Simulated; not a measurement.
Single-point calculation of TiO2 (part 1 of 2)

The run: single-point calculation of TiO2 (slab, 24 atoms in the cell). Method and program: DFT, PBE, plane waves, norm-conserving potentials, Ueff = 4 eV on Ti d, no spin polarisation.

The structure derives from a Materials Project entry.

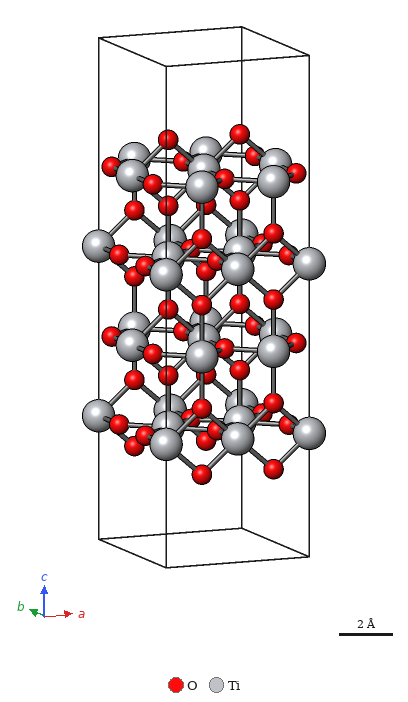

*The input geometry (ball-and-stick view of the 2 × 1 repeat of the cell, with the vacuum cut short, seen slightly off an axis).*

Near neighbours in the crystal (not all of them lie inside the picture): O has 2 Ti at 1.96 Å; Ti has 6 O at 1.96 to 2.00 Å; Ti has 5 O at 1.96 to 2.00 Å; O has 3 Ti at 1.96 to 2.00 Å.

Input
```yaml
crystal:
  lattice:
    - [2.9638682501, 0.0, 0.0]
    - [0.0, 6.5666425305, 0.0]
    - [0.0, 0.0, 27.4092664657]
  atoms:
    - { symbol: O, position: [0.5, 0.0, 0.2736300882] }
    - { symbol: Ti, position: [0.0, 0.0, 0.3203169025] }
    - { symbol: Ti, position: [0.5, 0.5, 0.3203169025] }
    - { symbol: O, position: [0.0, 0.6948714779, 0.3203169025] }
    - { symbol: O, position: [0.0, 0.3051285221, 0.3203169025] }
    - { symbol: O, position: [0.5, 0.0, 0.3670037169] }
    - { symbol: O, position: [0.5, 0.5, 0.3934188198] }
    - { symbol: Ti, position: [0.0, 0.5, 0.4401056342] }
    - { symbol: Ti, position: [0.5, 0.0, 0.4401056342] }
    - { symbol: O, position: [0.0, 0.1948714779, 0.4401056342] }
    - { symbol: O, position: [0.0, 0.8051285221, 0.4401056342] }
    - { symbol: O, position: [0.5, 0.5, 0.4867924485] }
    - { symbol: O, position: [0.5, 0.0, 0.5132075515] }
    - { symbol: Ti, position: [0.0, 0.0, 0.5598943658] }
    - { symbol: Ti, position: [0.5, 0.5, 0.5598943658] }
    - { symbol: O, position: [0.0, 0.6948714779, 0.5598943658] }
    - { symbol: O, position: [0.0, 0.3051285221, 0.5598943658] }
    - { symbol: O, position: [0.5, 0.0, 0.6065811802] }
    - { symbol: O, position: [0.5, 0.5, 0.6329962831] }
    - { symbol: Ti, position: [0.0, 0.5, 0.6796830975] }
    - { symbol: Ti, position: [0.5, 0.0, 0.6796830975] }
    - { symbol: O, position: [0.0, 0.1948714779, 0.6796830975] }
    - { symbol: O, position: [0.0, 0.8051285221, 0.6796830975] }
    - { symbol: O, position: [0.5, 0.5, 0.7263699118] }
basis:
  ecutwfc: 420
kpoints:
  mp_grid: { grid: [9, 4, 1] }
hamiltonian:
  xc: pbe
  hubbard: { sites: [{ species: Ti, l: d, u_eff: 4.0 }], double_counting: fll }
  pseudopotentials: { kind: nc }
scf:
  occupations: { method: gaussian, width: 0.05 }
  algorithm: direct_min
output:
  forces: true
  eigenvalues: true
  stress: true
efield:
  axis: 3
  dipole_correction: true
  ramp_width: 0.04
```

Launched with:
```bash
dft run input.yaml --threads 4 --pin off --max-ram 8192MiB --backend cpu --events-out ev --progress --plain --runs-dir out
```

Log
```
Warning: basis.ecutwfc = 420 eV is below the records' recommended 1240 eV, and the density's cutoff is lower with it unless basis.ecutrho_ratio is high enough to keep the records' density cutoff: compare with a run at a higher cutoff
Engine: dft, aarch64-unknown-linux-gnu
Pseudopotentials: kind: nc
Pseudopotential: O, nc, valence charge 6, recommended cutoff 1240 eV (normal), O.nc.paw
Pseudopotential: Ti, nc, valence charge 12, recommended cutoff 1155 eV (normal), Ti.nc.paw
Functional definition: PBE
  parameter kappa = 0.804
  parameter beta = 0.06672455060314922
  exchange = pbe_x(kappa = kappa, mu = beta*pi^2/3)
  correlation = pbe_c(beta = beta)
davidson cushion auto → on  (block headroom 24 < Hubbard manifold empty extent 32; pin scf.eigensolver.cushion to override)
Crystal: 24 atoms, lattice volume = 533.457 Å³
Basis set: ecut = 420 eV, 10335 PW (Γ), exchange–correlation on 40×90×384 points (8 copies of the dense FFT grid, shifted against one another)
Bands: 120, of which v1, the nominal top of the filled ones, is band 96 counted from 1 (95 counted from 0)
Symmetry: 4 space group operations
k-points: 15 of 36
Non-local potential: O, projectors of the file, l = 0: 2, l = 1: 2, l = 2: 1
Non-local potential: Ti, projectors of the file, l = 0: 2, l = 1: 2, l = 2: 2
Initial density: superposition of atomic densities (neutral atoms: chi_scale 0, normalization atom)
Initial wavefunctions: pseudopotential atomic-orbital guess
Functional: x = pbe(κ = 0.804, μ = 0.2195149727645171), c = pbe(β = 0.06672455060314922)
iter 1 solved again at ethr=5.18e-2 eV; its pass at ethr=1.00e-1 eV (dr2=9.95e1 eV) is discarded
SCF iter   1: F=—  HF=-20132.102511 eV  |F-HF|=—  |Δ(HF+E_count)|=         —  Δρ=1.70e-1  dr2=9.91e1  ethr=5.18e-2  p=0.000 e·Å  D=1.62e-13 V/Å  ΔV_dip=-0.00 eV  dr2_dipole=1.78e-10  V_vac-E_F(+/−)=6.03/6.03 eV  ⟨swp⟩=3.6  Hψ=9825  notcnv=0
efield: sawtooth ramp at fractional position 0.9800 (placed from the atoms, in the widest stretch of the axis that holds none; the zero of the levels goes with the place), width 0.0400; the density the first Hamiltonian is built on has a dipole p = 0.000 e·Å; the dipole correction subtracts the counter field D = 1.62e-13 V/Å, which shifts the + side's vacuum level by -0.00 eV against the − side's; the planar-averaged density in the ramp window peaks in size at 5.3e-5 e/Å³
preconditioner: auto → Resta (q_TF=auto, 2.301 Å⁻¹)  ε∞=2.4  [insulator: Δε(μ)=5.281 eV  Ē_g=15.500 eV  σ=0.050 eV  W_gap=1.00  n_scr=94 (ndim 8)  ℏωp=18.2 eV  f_vac=0.480  D(μ)=0.00/eV (n_scr^D=0)  ε∞_Penn≈2.4  vacuum switching on, ρ_ref=1.7e-2 e/Å³]
SCF iter   2: F=—  HF=-20117.621447 eV  |F-HF|=—  |Δ(HF+E_count)|=    1.45e1  Δρ=1.38e-1  dr2=1.28e2  ethr=5.16e-2  p=-0.002 e·Å  D=-5.17e-4 V/Å  ΔV_dip=0.01 eV  dr2_dipole=7.86e-3  V_vac-E_F(+/−)=5.85/5.83 eV  ⟨swp⟩=4.1  Hψ=6095  notcnv=0
preconditioner: auto → LDOS  [metal: Δε(μ)=0.023 eV  Ē_g=9.873 eV  σ=0.050 eV  W_gap=0.25  n_scr=94 (ndim 8)  ℏωp=18.2 eV  f_vac=0.493  D(μ)=8.97/eV (n_scr^D=40)  β→1.0]
iter 3 solved again at ethr=1.09e-3 eV; its pass at ethr=5.16e-2 eV (dr2=2.09e0 eV) is discarded
SCF iter   3: F=—  HF=-20095.174067 eV  |F-HF|=—  |Δ(HF+E_count)|=    2.24e1  Δρ=1.76e-2  dr2=2.20e0  ethr=1.09e-3  p=0.002 e·Å  D=6.77e-4 V/Å  ΔV_dip=-0.02 eV  dr2_dipole=2.06e-5  V_vac-E_F(+/−)=5.58/5.60 eV  ⟨swp⟩=5.1  Hψ=8576  notcnv=0  defer=2
SCF iter   4: F=—  HF=-20094.612870 eV  |F-HF|=—  |Δ(HF+E_count)|=   5.61e-1  Δρ=1.87e-3  dr2=6.47e-2  ethr=1.09e-3  p=-0.000 e·Å  D=-1.47e-4 V/Å  ΔV_dip=0.00 eV  dr2_dipole=6.58e-7  V_vac-E_F(+/−)=5.22/5.21 eV  ⟨swp⟩=4.6  Hψ=4381  notcnv=0
SCF iter   5: F=—  HF=-20094.600464 eV  |F-HF|=—  |Δ(HF+E_count)|=   1.24e-2  Δρ=7.60e-4  dr2=4.08e-3  ethr=3.37e-5  p=-0.000 e·Å  D=-5.33e-5 V/Å  ΔV_dip=0.00 eV  dr2_dipole=1.61e-7  V_vac-E_F(+/−)=5.35/5.35 eV  ⟨swp⟩=3.7  Hψ=4112  notcnv=0  defer=2
SCF iter   6: F=—  HF=-20094.599439 eV  |F-HF|=—  |Δ(HF+E_count)|=   1.02e-3  Δρ=2.14e-4  dr2=2.81e-4  ethr=2.12e-6  p=-0.000 e·Å  D=-1.41e-4 V/Å  ΔV_dip=0.00 eV  dr2_dipole=8.08e-7  V_vac-E_F(+/−)=5.32/5.31 eV  ⟨swp⟩=3.1  Hψ=3840  notcnv=0
SCF iter   7: F=—  HF=-20094.599384 eV  |F-HF|=—  |Δ(HF+E_count)|=   5.47e-5  Δρ=7.60e-5  dr2=7.80e-5  ethr=1.46e-7  p=-0.000 e·Å  D=-1.31e-4 V/Å  ΔV_dip=0.00 eV  dr2_dipole=7.00e-7  V_vac-E_F(+/−)=5.33/5.33 eV  ⟨swp⟩=3.2  Hψ=4203  notcnv=0
SCF iter   8: F=—  HF=-20094.599366 eV  |F-HF|=—  |Δ(HF+E_count)|=   1.77e-5  Δρ=2.94e-5  dr2=4.48e-6  ethr=4.06e-8  p=-0.000 e·Å  D=-2.08e-5 V/Å  ΔV_dip=0.00 eV  dr2_dipole=1.05e-8  V_vac-E_F(+/−)=5.32/5.32 eV  ⟨swp⟩=3.1  Hψ=3702  notcnv=0
SCF iter   9: F=—  HF=-20094.599365 eV  |F-HF|=—  |Δ(HF+E_count)|=   1.12e-6  Δρ=5.07e-6  dr2=3.54e-7  ethr=2.33e-9  p=-0.000 e·Å  D=-2.52e-5 V/Å  ΔV_dip=0.00 eV  dr2_dipole=2.17e-8  V_vac-E_F(+/−)=5.32/5.32 eV  ⟨swp⟩=3.1  Hψ=3764  notcnv=0
SCF iter  10: F=—  HF=-20094.599365 eV  |F-HF|=—  |Δ(HF+E_count)|=   6.73e-8  Δρ=2.74e-6  dr2=5.91e-8  ethr=1.85e-10  p=-0.000 e·Å  D=-9.88e-6 V/Å  ΔV_dip=0.00 eV  dr2_dipole=4.49e-9  V_vac-E_F(+/−)=5.32/5.32 eV  ⟨swp⟩=3.3  Hψ=4062  notcnv=0
SCF iter  11: F=-20094.599365 eV  HF=-20094.599365 eV  |F-HF|=9.62e-9  |Δ(HF+E_count)|=   1.51e-8  Δρ=9.55e-7  dr2=8.26e-9  ethr=3.08e-11  p=-0.000 e·Å  D=-8.05e-6 V/Å  ΔV_dip=0.00 eV  dr2_dipole=2.17e-9  V_vac-E_F(+/−)=5.32/5.32 eV  ⟨swp⟩=3.1  Hψ=3869  notcnv=0
WARN: efield: at this solve's end the planar-averaged density reaches 2.13e-5 e/Å³ inside the ramp window [0.9435, 0.0565] (bound 1e-5 e/Å³), and 1.97e-5 e/Å³ on another of its planes; the window's nearer edge stands 5.95 Å from this solve's nearest atom along the axis. Its work functions, free energy, forces, stress, dipole, levels and responses can be off, and this figure does not tell by how much. A short vacuum, a low `basis.ecutwfc` or `basis.ecutrho_ratio` and negative occupations (`scf.occupations.method`) can put density there. See the manual's quickstart, § The vacuum guard
SCF 1 converged in 11 iterations: F = -20094.599365 eV  dr2 = 8.26e-9
  Residual-converged pass: ⟨swp⟩=3.5  Hψ=3706  notcnv=0  max |occ|·‖R‖ = 6.6e-6 eV (tolerance 6.7e-6 eV)  dr2=8.62e-9  dr2_onsite=3.80e-11  max |Δocc| = 3.8e-284
```

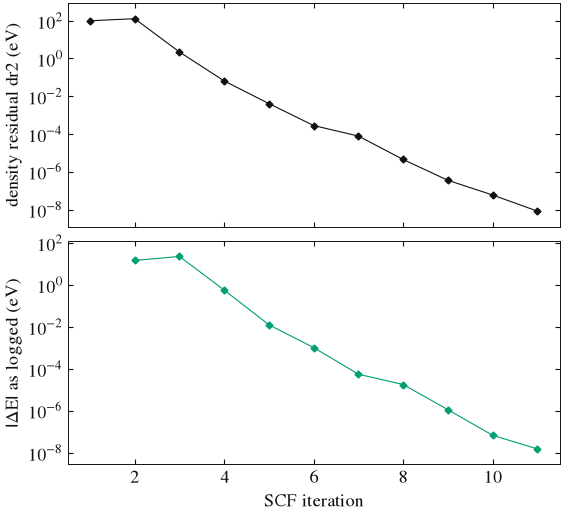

*Convergence of the self-consistent field: density residual dr2 and size of the energy change against the SCF iteration.*

The residual falls almost steadily, with no more than small rises.

```
SCF converged after 11 iterations
Stability not checked: this state was not tested for a lower state beside it, because a direct minimisation reached the state, and no test of it is asked (direct_minimisation; see scf.lower_state_search)
Free energy (F): -20094.599365 eV
Harris-Foulkes:  -20094.599365 eV  (|F-HF|=9.62e-9)
Internal energy: -20094.599365 eV  (E = F + TS)
E sigma→0 (E₀):  -20094.599365 eV
Fermi energy:    3.289311 eV
Dipole field:    D = 0.000031 V/Å  (p = 0.000090 e·Å, saw-weighted, corrected)
Work function:   Φ+ = 5.3234 eV   Φ− = 5.3248 eV
Levels:          The Fermi level and band energies are counted from a zero that moves with the ramp; work functions are not
Vacuum region:   at the solve's end the planar-averaged density reaches 2.13e-5 e/Å³ inside the ramp window [0.9435, 0.0565] (bound 1e-5 e/Å³), and 1.97e-5 e/Å³ on another of its planes
--- Per-component energies (eV) ---
  E_band       = -3477.743519
  E_kinetic    = 9012.954385
  E_local      = -232465.138550  (includes V_loc(G=0)·N_el)
  E_nonlocal   = -312.514863
  E_hartree    = 112174.991316
  E_xc         = -3837.967067
  E_vxc        = -4079.922605  (∫ρ·V_xc dr)
  E_hubbard    = 22.224207  (on-site DFT+U / exact-exchange correction)
  E_vhub       = 16.898220  (the Hubbard potential's part of the band-sum identity)
  E_efield     = 0.000000  (sawtooth field / dipole correction)
  E_vefield    = 0.000000  (∫n·V_field dr)
  E_ewald      = 95310.851207
  E_smearing   = -0.000000  (= −TS)
  E_closure    = -0.000000  (closes the sum)
  Σ components = -20094.599365   (vs F -20094.599365, Δ=0.00e0)
```

The run behind this (24 atoms in its input) took 3.8 min of wall time on 4 threads of Arm Neoverse V1, with a peak memory of 3.2 GiB. The host was shared, so the time is rough. The program was a development build.
